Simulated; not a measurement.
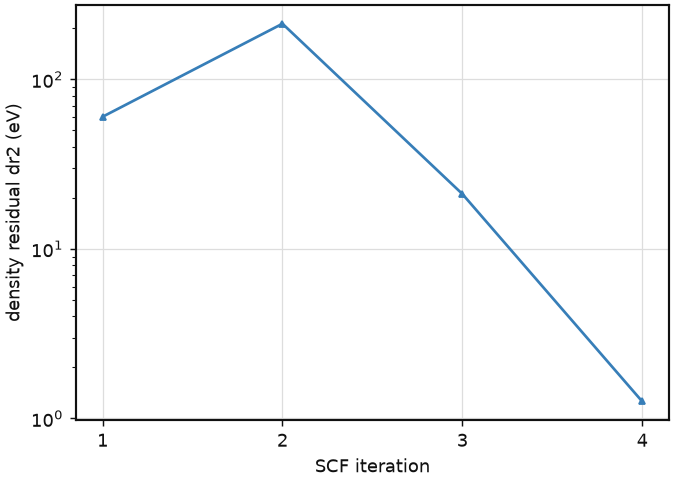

The plot shows the SCF iterations of a calculation: density residual dr2.

Ti$_{4}$CO (slab, 6 atoms in the cell), run with an electronic-structure code.

```
crystal:
  lattice:
    - [2.8679135958, 0.0, 0.0]
    - [0.0, 2.8679135958, 0.0]
    - [0.0, 0.0, 26.2337634544]
  atoms:
    - { symbol: Ti, position: [0.5, 0.5, 0.3240099354] }
    - { symbol: Ti, position: [0.0, 0.0, 0.4013118884] }
    - { symbol: Ti, position: [0.5, 0.5, 0.4797775881] }
    - { symbol: Ti, position: [0.0, 0.0, 0.5569118836] }
    - { symbol: C, position: [0.0, 0.0, 0.6370799122] }
    - { symbol: O, position: [0.0, 0.0, 0.6808531523] }
basis:
  ecutwfc: 420
kpoints:
  mp_grid: { grid: [10, 10, 1] }
hamiltonian:
  xc: pbesol
  pseudopotentials: { kind: paw_fr }
scf:
  occupations: { method: gaussian, width: 0.1 }
  initial_density: { chi_scale: 0.0 }
output:
  forces: true
  eigenvalues: true
efield:
  axis: 3
  dipole_correction: true
  ramp_width: 0.04
magnetization:
  noncollinear: true
  spin_orbit: true
```

Launched with:
```bash
dft run input.yaml --threads 1 --pin off --max-ram 2560MiB --backend cpu --events-out ev --progress --plain --runs-dir out
```

Q: How did this run end?

A: It was still iterating, at step 4, when the time limit ended it. The residual is still falling at the last step (down to 1.3).

Time and hardware: the run behind this (6 atoms in its input) was stopped at its time limit after 74 s of wall time on one thread of Intel Xeon Platinum 8375C (Ice Lake), with a peak memory of 1.1 GiB. The host was shared with other jobs. The program was a development build.
